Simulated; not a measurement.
**CH₅ClFInSi: single points with varied inputs**

How do the results and run time of CH₅ClFInSi respond when the settings are drawn wide?

The runs use an electronic-structure code, Gaussian basis; the settings change from run to run.

## (1) The relaxed structure

An earlier PBE0-D4 in a triple-zeta def2 set relaxation fixed the geometry. In takes a core potential in def2 sets; no spin-orbit term is included.

SMILES `[F][InH][CH]([SiH3])Cl`, 10 atoms, charge 0, spin multiplicity 1.

Atoms are counted from 1 here; the program's logs count them from 0.

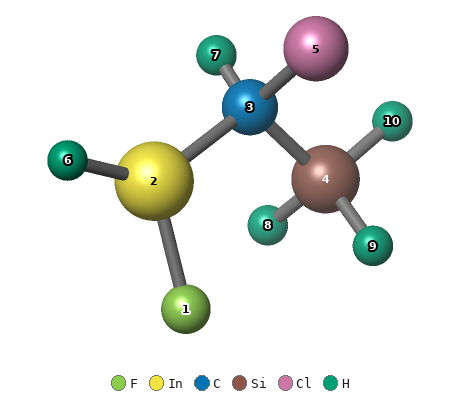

The geometry (fluorine green, indium yellow, carbon blue, silicon brown, chlorine pink, hydrogen teal); atoms are numbered from 1 in the order of the file.

## (2) PBE-QIDH/def2-mTZVPP

This run has atoms shaken by 0.08 Å.

in.yaml reads:

```yaml
crystal:
  periodic: [false, false, false]
  atoms:
    - {symbol: F, position_ang: [-2.293658, -0.403913, 1.199095]}
    - {symbol: In, position_ang: [-1.492913, 1.062757, 0.375547]}
    - {symbol: C, position_ang: [0.532292, 0.677506, -0.389153]}
    - {symbol: Si, position_ang: [1.064550, -1.187916, -0.282454]}
    - {symbol: Cl, position_ang: [1.452504, 1.410285, 0.644328]}
    - {symbol: H, position_ang: [-2.673431, 2.509248, 0.404875]}
    - {symbol: H, position_ang: [0.677024, 0.993092, -1.306428]}
    - {symbol: H, position_ang: [-0.011084, -2.015262, -1.107416]}
    - {symbol: H, position_ang: [0.728711, -1.604227, 1.243778]}
    - {symbol: H, position_ang: [2.327802, -1.486999, -0.727120]}
basis:
  gaussian: {orbitals: def2-mTZVPP}
hamiltonian: {xc: {name: PBE-QIDH}}
```

Run with:

```
$ dft run in.yaml --threads 4 --pin off --events-out ev --progress --plain --max-ram 10444MiB
```

The program printed:

```text
Functional definition: PBE-QIDH
  name "PBE-QIDH"
  cite "Brémond, Sancho-García, Pérez-Jiménez & Adamo, J. Chem. Phys. 141, 031101 (2014) doi:10.1063/1.4890314"
  cite "Perdew, Burke & Ernzerhof, Phys. Rev. Lett. 77, 3865 (1996) doi:10.1103/PhysRevLett.77.3865"
  parameter a = 3^(-1/3)
  parameter c = 1/3
  exchange = (1 - a)*pbe_x + a*exact_x
  correlation = (1 - c)*pbe_c + c*(mp2_os + mp2_ss)
1550 factors; integrals over basis functions are off by at most 1.1e-3 eV
mean field evaluation 1: about -29373.2377 eV, gradient 4.5e1 eV
mean field evaluation 2: about -29373.2744 eV, gradient 4.5e1 eV
mean field evaluation 4: about -29377.1363 eV, gradient 3.0e0 eV
mean field evaluation 8: about -29377.1670 eV, gradient 4.4e-1 eV
mean field evaluation 16: about -29377.1674 eV, gradient 6.4e-5 eV
mean field -29377.16741422 eV, -1079.5909899133 hartree, gradient 8.7e-6 eV, S^2 0.000000; 0 other end points of the search recorded, 0 dependent functions left out
16 core orbitals not correlated: weight in the atoms' cores, before any rotation towards them, 1.000 or more for the frozen orbitals, at most 0.000 for the correlated occupied ones
reference -29377.16743417 eV, -1079.5909906465 hartree; 20, 20 occupied and 122, 122 virtual orbitals, 1550 factors
second order -23.27795615 eV of doubles, -0.00000000 eV of singles
Total energy: -29384.92675289 eV, -1079.8761403499 hartree
```

Wall time 2.8 s (4 threads of Intel Xeon Platinum 8488C, shared host); peak memory 0.45 GiB.

## (3) SVWN5/def2-TZVPP

This run has atoms shaken by 0.15 Å.

in.yaml reads:

```yaml
crystal:
  periodic: [false, false, false]
  atoms:
    - {symbol: F, position_ang: [-2.284154, -0.419450, 1.521596]}
    - {symbol: In, position_ang: [-1.383749, 1.128942, 0.240296]}
    - {symbol: C, position_ang: [0.499746, 0.795666, -0.425407]}
    - {symbol: Si, position_ang: [0.577738, -1.022010, -0.170633]}
    - {symbol: Cl, position_ang: [1.938806, 1.519136, 0.448810]}
    - {symbol: H, position_ang: [-2.362513, 2.435421, 0.614109]}
    - {symbol: H, position_ang: [0.744529, 0.779705, -1.343164]}
    - {symbol: H, position_ang: [-0.068551, -1.602483, -0.992354]}
    - {symbol: H, position_ang: [0.556376, -1.700425, 0.909850]}
    - {symbol: H, position_ang: [2.113653, -1.383976, -0.573090]}
basis:
  gaussian: {orbitals: def2-TZVPP}
hamiltonian: {xc: {name: SVWN5}}
```

The command is unchanged.

The program printed:

```text
Functional definition: SVWN5
  name "SVWN5"
  cite "Dirac, Proc. Camb. Phil. Soc. 26, 376 (1930) doi:10.1017/S0305004100016108"
  cite "Slater, Phys. Rev. 81, 385 (1951) doi:10.1103/PhysRev.81.385"
  cite "Vosko, Wilk & Nusair, Can. J. Phys. 58, 1200 (1980) doi:10.1139/p80-159"
  exchange = slater_x
  correlation = vwn5_c
1601 factors; their error is unknown
mean field evaluation 1: about -29285.5993 eV, gradient 8.4e1 eV
mean field evaluation 2: about -29153.0367 eV, gradient 2.4e2 eV
mean field evaluation 4: about -29299.5510 eV, gradient 2.1e1 eV
mean field evaluation 8: about -29300.4683 eV, gradient 4.7e-1 eV
mean field evaluation 16: about -29300.4365 eV, gradient 6.7e-4 eV
mean field -29300.43647246 eV, -1076.7711798136 hartree, gradient 4.3e-5 eV, S^2 0.000000; 0 other end points of the search recorded, 0 dependent functions left out
reference -29300.43653116 eV, -1076.7711819710 hartree; 36, 36 occupied and 230, 230 virtual orbitals, 1601 factors
Total energy: -29300.43653116 eV, -1076.7711819710 hartree
```

It took 1.2 s on 4 threads of Intel Xeon Platinum 8488C, shared host; peak memory 0.41 GiB.

## (4) B3LYP/def2-mTZVPP

This run has D3(BJ) dispersion.

in.yaml reads:

```yaml
crystal:
  periodic: [false, false, false]
  atoms:
    - {symbol: F, position_ang: [-2.247012, -0.512733, 1.218293]}
    - {symbol: In, position_ang: [-1.548619, 1.096528, 0.334945]}
    - {symbol: C, position_ang: [0.424753, 0.611929, -0.380789]}
    - {symbol: Si, position_ang: [0.884025, -1.204050, -0.243571]}
    - {symbol: Cl, position_ang: [1.493669, 1.597615, 0.696074]}
    - {symbol: H, position_ang: [-2.579028, 2.441566, 0.438282]}
    - {symbol: H, position_ang: [0.577410, 0.988353, -1.393096]}
    - {symbol: H, position_ang: [-0.021968, -1.961559, -1.148118]}
    - {symbol: H, position_ang: [0.723513, -1.660392, 1.155401]}
    - {symbol: H, position_ang: [2.293258, -1.397257, -0.677411]}
basis:
  gaussian: {orbitals: def2-mTZVPP}
hamiltonian: {xc: {name: B3LYP}, dispersion: d3bj}
```

The command is unchanged.

The program printed, shortened:

```text
Functional definition: B3LYP
  name "B3LYP"
  cite "Stephens, Devlin, Chabalowski & Frisch, J. Phys. Chem. 98, 11623 (1994) doi:10.1021/j100096a001"
  cite "Becke, Phys. Rev. A 38, 3098 (1988) doi:10.1103/PhysRevA.38.3098"
  cite "Lee, Yang & Parr, Phys. Rev. B 37, 785 (1988) doi:10.1103/PhysRevB.37.785"
  cite "Vosko, Wilk & Nusair, Can. J. Phys. 58, 1200 (1980) doi:10.1139/p80-159"
[...]
1557 factors; their error is unknown
[...]
mean field -29414.58820819 eV, -1080.9661787271 hartree, gradient 2.9e-5 eV, S^2 0.000000; 0 other end points of the search recorded, 0 dependent functions left out
reference -29414.58854295 eV, -1080.9661910293 hartree; 36, 36 occupied and 122, 122 virtual orbitals, 1557 factors
Total energy: -29415.08928799 eV, -1080.9845930699 hartree
```

It took 1.5 s on 4 threads of Intel Xeon Platinum 8488C, shared host; peak memory 0.4 GiB.

## (5) B2GP-PLYP/def2-SVP

Set apart from the defaults: atoms shaken by 0.08 Å.

in.yaml reads:

```yaml
crystal:
  periodic: [false, false, false]
  atoms:
    - {symbol: F, position_ang: [-2.283307, -0.418988, 1.230241]}
    - {symbol: In, position_ang: [-1.497247, 1.118769, 0.330877]}
    - {symbol: C, position_ang: [0.478205, 0.755199, -0.363341]}
    - {symbol: Si, position_ang: [0.780851, -1.354598, -0.220252]}
    - {symbol: Cl, position_ang: [1.625518, 1.570265, 0.748372]}
    - {symbol: H, position_ang: [-2.543376, 2.409071, 0.476308]}
    - {symbol: H, position_ang: [0.743740, 0.985187, -1.430716]}
    - {symbol: H, position_ang: [0.048834, -1.871831, -1.238065]}
    - {symbol: H, position_ang: [0.600829, -1.699059, 1.131828]}
    - {symbol: H, position_ang: [2.284371, -1.369420, -0.637310]}
basis:
  gaussian: {orbitals: def2-SVP}
hamiltonian: {xc: {name: B2GP-PLYP}}
```

The command is unchanged.

The program printed, shortened:

```text
Functional definition: B2GP-PLYP
  name "B2GP-PLYP"
  cite "Karton, Tarnopolsky, Lamère, Schatz & Martin, J. Phys. Chem. A 112, 12868 (2008) doi:10.1021/jp801805p"
  cite "Becke, Phys. Rev. A 38, 3098 (1988) doi:10.1103/PhysRevA.38.3098"
  cite "Lee, Yang & Parr, Phys. Rev. B 37, 785 (1988) doi:10.1103/PhysRevB.37.785"
[...]
1195 factors; integrals over basis functions are off by at most 1.2e-3 eV
[...]
mean field -29367.85982714 eV, -1079.2489423971 hartree, gradient 6.1e-6 eV, S^2 0.000000; 0 other end points of the search recorded, 0 dependent functions left out
16 core orbitals not correlated: weight in the atoms' cores, before any rotation towards them, 1.000 or more for the frozen orbitals, at most 0.000 for the correlated occupied ones
reference -29367.85996998 eV, -1079.2489476464 hartree; 20, 20 occupied and 79, 79 virtual orbitals, 1195 factors
second order -20.76764477 eV of doubles, -0.00000000 eV of singles
Total energy: -29375.33632210 eV, -1079.5236985191 hartree
```

It took 1.7 s on 4 threads of Intel Xeon Platinum 8488C, shared host; peak memory 0.28 GiB.

## (6) PBE0/STO-3G

This run has unrestricted orbitals, coordinates scaled by 1.25, finite nuclei, D3(BJ) with three-body dispersion.

in.yaml reads:

```yaml
crystal:
  periodic: [false, false, false]
  atoms:
    - {symbol: F, position_ang: [-2.808765, -0.640916, 1.522867]}
    - {symbol: In, position_ang: [-1.935774, 1.370660, 0.418681]}
    - {symbol: C, position_ang: [0.530941, 0.764911, -0.475986]}
    - {symbol: Si, position_ang: [1.105031, -1.505062, -0.304464]}
    - {symbol: Cl, position_ang: [1.867086, 1.997019, 0.870093]}
    - {symbol: H, position_ang: [-3.223785, 3.051958, 0.547853]}
    - {symbol: H, position_ang: [0.721762, 1.235441, -1.741370]}
    - {symbol: H, position_ang: [-0.027460, -2.451949, -1.435148]}
    - {symbol: H, position_ang: [0.904391, -2.075490, 1.444251]}
    - {symbol: H, position_ang: [2.866572, -1.746572, -0.846764]}
basis:
  gaussian: {orbitals: STO-3G, nuclear_model: gaussian}
magnetization: {spin_polarized: true, initial_magnetization: 0}
hamiltonian: {xc: {name: PBE0}, dispersion: d3bjatm}
output: {forces: true}
```

Launched as before.

The program printed, shortened:

```text
Functional definition: PBE0
  name "PBE0"
  cite "Adamo & Barone, J. Chem. Phys. 110, 6158 (1999) doi:10.1063/1.478522"
  cite "Perdew, Burke & Ernzerhof, Phys. Rev. Lett. 77, 3865 (1996) doi:10.1103/PhysRevLett.77.3865"
  parent pbe
[...]
755 factors; integrals over basis functions are off by at most 7.5e-5 eV
[...]
mean field -178618.03106336 eV, -6564.0915699287 hartree, gradient 1.8e-5 eV, S^2 0.000000; 2 other end points of the search recorded, 0 dependent functions left out
[...]
reference -178618.03108433 eV, -6564.0915706991 hartree; 50, 50 occupied and 10, 10 virtual orbitals, 755 factors
Total energy: -178618.29043314 eV, -6564.1011015921 hartree
Atom 0 at    -2.808765    -0.640916     1.522867 Å, force     1.829300     4.109056    -2.315968 eV/Å
Atom 1 at    -1.935774     1.370660     0.418681 Å, force    -0.996911    -1.993668     1.666322 eV/Å
Atom 2 at     0.530941     0.764911    -0.475986 Å, force     0.134758     0.338349    -0.942444 eV/Å
Atom 3 at     1.105031    -1.505062    -0.304464 Å, force     0.451685    -0.297658    -0.032527 eV/Å
Atom 4 at     1.867086     1.997019     0.870093 Å, force    -2.331773    -2.263410    -2.551314 eV/Å
Atom 5 at    -3.223785     3.051958     0.547853 Å, force     2.425117    -2.925115    -0.355429 eV/Å
Atom 6 at     0.721762     1.235441    -1.741370 Å, force    -0.263634    -1.627827     4.780185 eV/Å
Atom 7 at    -0.027460    -2.451949    -1.435148 Å, force     2.887905     2.510814     2.943883 eV/Å
Atom 8 at     0.904391    -2.075490     1.444251 Å, force     0.470610     1.527915    -4.596524 eV/Å
Atom 9 at     2.866572    -1.746572    -0.846764 Å, force    -4.607058     0.621543     1.403816 eV/Å
Dipole moment:    -0.580533    -0.223622    -0.521508 e Å
```

Run time: 1.8 s. Hardware: 4 threads of Intel Xeon Platinum 8488C, shared host; peak memory 0.28 GiB.

Largest force 5.059 eV/Å, dipole 3.90 D, ⟨S²⟩ 0.000.

## (7) BHLYP/STO-3G

This run has atoms shaken by 0.08 Å, a grid of angular degree 23, D4 dispersion, high accuracy, the search for lower states set to full.

in.yaml reads:

```yaml
crystal:
  periodic: [false, false, false]
  atoms:
    - {symbol: F, position_ang: [-2.333824, -0.375874, 1.182684]}
    - {symbol: In, position_ang: [-1.691649, 1.054319, 0.242443]}
    - {symbol: C, position_ang: [0.268530, 0.525165, -0.431873]}
    - {symbol: Si, position_ang: [0.969994, -1.173843, -0.415722]}
    - {symbol: Cl, position_ang: [1.323289, 1.565286, 0.595331]}
    - {symbol: H, position_ang: [-2.577644, 2.397847, 0.451469]}
    - {symbol: H, position_ang: [0.492029, 0.913764, -1.466307]}
    - {symbol: H, position_ang: [-0.145908, -1.939169, -1.222087]}
    - {symbol: H, position_ang: [0.673120, -1.637678, 1.116251]}
    - {symbol: H, position_ang: [2.253330, -1.269091, -0.514410]}
basis:
  gaussian: {orbitals: STO-3G, final_grid: {core_spheres: 8, valence_spheres: 7, degree: 23}}
hamiltonian: {xc: {name: BHLYP}, dispersion: d4}
accuracy: high
scf: {lower_state_search: full}
```

Launched as before.

The program printed:

```text
Functional definition: BHLYP
  name "BHLYP"
  cite "Becke, J. Chem. Phys. 98, 1372 (1993) doi:10.1063/1.464304"
  cite "Becke, Phys. Rev. A 38, 3098 (1988) doi:10.1103/PhysRevA.38.3098"
  cite "Lee, Yang & Parr, Phys. Rev. B 37, 785 (1988) doi:10.1103/PhysRevB.37.785"
  parameter a = 0.5
  exchange = (1 - a)*b88_x + a*exact_x
  correlation = lyp_c
1248 factors; integrals over basis functions are off by at most 3.7e-8 eV
mean field evaluation 1: about -178649.2855 eV, gradient 2.3e1 eV
mean field evaluation 2: about -178649.3225 eV, gradient 2.3e1 eV
mean field evaluation 4: about -178652.0196 eV, gradient 2.7e0 eV
mean field evaluation 8: about -178652.0494 eV, gradient 6.1e-2 eV
mean field evaluation 16: about -178652.0494 eV, gradient 3.1e-6 eV
mean field -178652.04941089 eV, -6565.3417211417 hartree, gradient 2.8e-8 eV, S^2 0.000000; 0 other end points of the search recorded, 0 dependent functions left out
reference -178652.04944528 eV, -6565.3417224056 hartree; 50, 50 occupied and 10, 10 virtual orbitals, 1248 factors
Total energy: -178652.44581539 eV, -6565.3562887385 hartree
```

Run time: 0.85 s. Hardware: 4 threads of Intel Xeon Platinum 8488C, shared host.

## (8) r2SCAN50/def2-mTZVP

Set apart from the defaults: charge -1, multiplicity 2, atoms shaken by 0.15 Å, density fitting with def2-universal-jkfit, D3(BJ) dispersion, relativity set to none.

in.yaml reads:

```yaml
crystal:
  periodic: [false, false, false]
  atoms:
    - {symbol: F, position_ang: [-1.895842, -0.444657, 1.243581]}
    - {symbol: In, position_ang: [-1.355494, 1.176539, 0.289545]}
    - {symbol: C, position_ang: [0.519372, 0.681308, -0.353537]}
    - {symbol: Si, position_ang: [1.014059, -1.172796, -0.054646]}
    - {symbol: Cl, position_ang: [1.514378, 1.387707, 0.758922]}
    - {symbol: H, position_ang: [-2.664937, 2.355086, 0.707232]}
    - {symbol: H, position_ang: [0.790919, 0.915140, -1.474341]}
    - {symbol: H, position_ang: [-0.084144, -1.951264, -1.235619]}
    - {symbol: H, position_ang: [0.631423, -1.713003, 1.359890]}
    - {symbol: H, position_ang: [2.332615, -1.308941, -0.964482]}
basis:
  gaussian: {orbitals: def2-mTZVP, fitting: {mean_field: def2-universal-jkfit}}
total_charge: -1
magnetization: {spin_polarized: true, initial_magnetization: 1}
hamiltonian: {xc: {name: r2SCAN50}, dispersion: d3bj, pseudopotentials: {relativity: none}}
output: {forces: true}
```

Launched as before.

The program printed, shortened:

```text
Warning: the engine holds no damping parameters fitted to this dispersion correction and functional, so the run takes those fitted to r2scan50 beside the three-body term, which d3bj leaves out (hamiltonian.dispersion, under Limitations)
Functional definition: r2SCAN50
  name "r2SCAN50"
  cite "Bursch, Neugebauer, Ehlert & Grimme, J. Chem. Phys. 156, 134105 (2022) doi:10.1063/5.0086040"
  cite "Furness, Kaplan, Ning, Perdew & Sun, J. Phys. Chem. Lett. 11, 8208 (2020) doi:10.1021/acs.jpclett.0c02405"
  cite "Furness, Kaplan, Ning, Perdew & Sun, J. Phys. Chem. Lett. 11, 9248 (2020) doi:10.1021/acs.jpclett.0c03077"
  parent r2scan
[...]
716 factors; integrals over basis functions are off by at most 1.6e0 eV
[...]
mean field -29404.91083940 eV, -1080.6105419836 hartree, gradient 1.5e-5 eV, S^2 0.754116; 4 other end points of the search recorded, 0 dependent functions left out
[...]
reference -29404.91085655 eV, -1080.6105426138 hartree; 37, 36 occupied and 96, 97 virtual orbitals, 716 factors
Total energy: -29405.01812675 eV, -1080.6144847210 hartree
Atom 0 at    -1.895842    -0.444657     1.243581 Å, force    -0.082578    -1.096513     0.886272 eV/Å
Atom 1 at    -1.355494     1.176539     0.289545 Å, force    -3.955455     1.271974    -1.612360 eV/Å
Atom 2 at     0.519372     0.681308    -0.353537 Å, force    -0.085208    -3.495927    -4.250011 eV/Å
Atom 3 at     1.014059    -1.172796    -0.054646 Å, force    -3.020377    -0.451107    -3.879975 eV/Å
Atom 4 at     1.514378     1.387707     0.758922 Å, force     4.525604     3.168462     3.355002 eV/Å
Atom 5 at    -2.664937     2.355086     0.707232 Å, force     1.191887    -0.264146     0.262455 eV/Å
Atom 6 at     0.790919     0.915140    -1.474341 Å, force    -0.547209    -0.270377     2.584114 eV/Å
Atom 7 at    -0.084144    -1.951264    -1.235619 Å, force     1.779936     0.784468     2.079639 eV/Å
Atom 8 at     0.631423    -1.713003     1.359890 Å, force     1.097691     0.496017    -1.318221 eV/Å
Atom 9 at     2.332615    -1.308941    -0.964482 Å, force    -0.904292    -0.142850     1.893083 eV/Å
Dipole moment:     1.120067     0.140163     0.112055 e Å
```

Run time: 7.5 s. Hardware: 4 threads of Intel Xeon Platinum 8488C, shared host; peak memory 0.46 GiB.

Largest force 6.463 eV/Å, ⟨S²⟩ 0.754.

## (9) PBE-QIDH/def2-SVP

Set apart from the defaults: multiplicity 3.

in.yaml reads:

```yaml
crystal:
  periodic: [false, false, false]
  atoms:
    - {symbol: F, position_ang: [-2.247012, -0.512733, 1.218293]}
    - {symbol: In, position_ang: [-1.548619, 1.096528, 0.334945]}
    - {symbol: C, position_ang: [0.424753, 0.611929, -0.380789]}
    - {symbol: Si, position_ang: [0.884025, -1.204050, -0.243571]}
    - {symbol: Cl, position_ang: [1.493669, 1.597615, 0.696074]}
    - {symbol: H, position_ang: [-2.579028, 2.441566, 0.438282]}
    - {symbol: H, position_ang: [0.577410, 0.988353, -1.393096]}
    - {symbol: H, position_ang: [-0.021968, -1.961559, -1.148118]}
    - {symbol: H, position_ang: [0.723513, -1.660392, 1.155401]}
    - {symbol: H, position_ang: [2.293258, -1.397257, -0.677411]}
basis:
  gaussian: {orbitals: def2-SVP}
magnetization: {spin_polarized: true, initial_magnetization: 2}
hamiltonian: {xc: {name: PBE-QIDH}}
output: {forces: true}
```

Launched as before.

The program printed, shortened:

```text
Functional definition: PBE-QIDH
  name "PBE-QIDH"
  cite "Brémond, Sancho-García, Pérez-Jiménez & Adamo, J. Chem. Phys. 141, 031101 (2014) doi:10.1063/1.4890314"
  cite "Perdew, Burke & Ernzerhof, Phys. Rev. Lett. 77, 3865 (1996) doi:10.1103/PhysRevLett.77.3865"
[...]
1193 factors; integrals over basis functions are off by at most 1.2e-3 eV
[...]
mean field -29362.77818855 eV, -1079.0621956234 hartree, gradient 5.5e-6 eV, S^2 2.012522; 4 other end points of the search recorded, 0 dependent functions left out
16 core orbitals not correlated: weight in the atoms' cores, before any rotation towards them, 1.000 or more for the frozen orbitals, at most 0.000 for the correlated occupied ones
reference -29362.77820523 eV, -1079.0621962362 hartree; 21, 19 occupied and 78, 80 virtual orbitals, 1193 factors
second order -20.21435850 eV of doubles, -0.00000000 eV of singles
[...]
Atom 0 at    -2.247012    -0.512733     1.218293 Å, force     0.499073    -0.273628     0.377250 eV/Å
Atom 1 at    -1.548619     1.096528     0.334945 Å, force    -2.960313    -0.351312    -1.053994 eV/Å
Atom 2 at     0.424753     0.611929    -0.380789 Å, force     2.418885     0.278485    -0.069955 eV/Å
Atom 3 at     0.884025    -1.204050    -0.243571 Å, force    -0.919653    -1.476999     0.282370 eV/Å
Atom 4 at     1.493669     1.597615     0.696074 Å, force     0.660947     0.313127     0.173063 eV/Å
Atom 5 at    -2.579028     2.441566     0.438282 Å, force     0.576084     0.435519     0.338233 eV/Å
Atom 6 at     0.577410     0.988353    -1.393096 Å, force    -0.518103     0.536518    -0.051519 eV/Å
Atom 7 at    -0.021968    -1.961559    -1.148118 Å, force     0.213029     0.057259     0.092360 eV/Å
Atom 8 at     0.723513    -1.660392     1.155401 Å, force     0.085495     0.110865    -0.056043 eV/Å
Atom 9 at     2.293258    -1.397257    -0.677411 Å, force    -0.055445     0.370166    -0.031765 eV/Å
Dipole moment:     1.020929     0.286637    -0.289353 e Å
```

It took 11 s on 4 threads of Intel Xeon Platinum 8488C, shared host; peak memory 0.51 GiB.

Largest force 3.162 eV/Å, dipole 5.28 D, ⟨S²⟩ 2.013.

## (10) The runs in one table

```csv
level,charge,multiplicity,geometry,functions,energy (eV),time
PBE-QIDH/def2-mTZVPP,0,1,shaken,158,-29384.927,2.8 s
SVWN5/def2-TZVPP,0,1,shaken,266,-29300.437,1.2 s
B3LYP/def2-mTZVPP,0,1,relaxed,158,-29415.089,1.5 s
B2GP-PLYP/def2-SVP,0,1,shaken,115,-29375.336,1.7 s
PBE0/STO-3G,0,1,scaled,60,-178618.290,1.8 s
BHLYP/STO-3G,0,1,shaken,60,-178652.446,0.85 s
r2SCAN50/def2-mTZVP,-1,2,shaken,133,-29405.018,7.5 s
PBE-QIDH/def2-SVP,0,3,relaxed,115,-29369.516,11 s
```

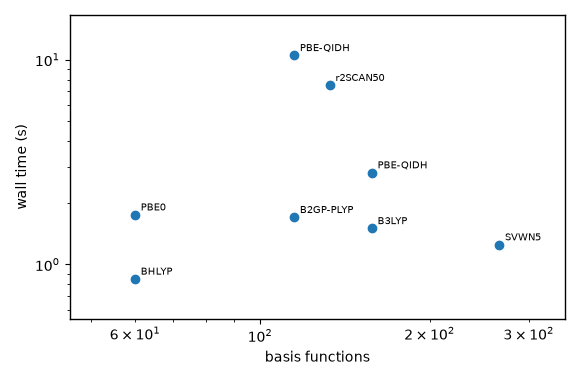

Wall time against the number of basis functions (shared host).

## (11) What came out

| quantity | value |
| --- | --- |
| runs | 8 |
| quickest | BHLYP/STO-3G, 0.85 s |
| slowest | PBE-QIDH/def2-SVP, 11 s |

**Reading.** The runs differ in state or geometry as well as level, so their energies can't be set against each other. Run time spans a factor of 12, from BHLYP/STO-3G to PBE-QIDH/def2-SVP. The jobs differ in tasks and options as well as level.
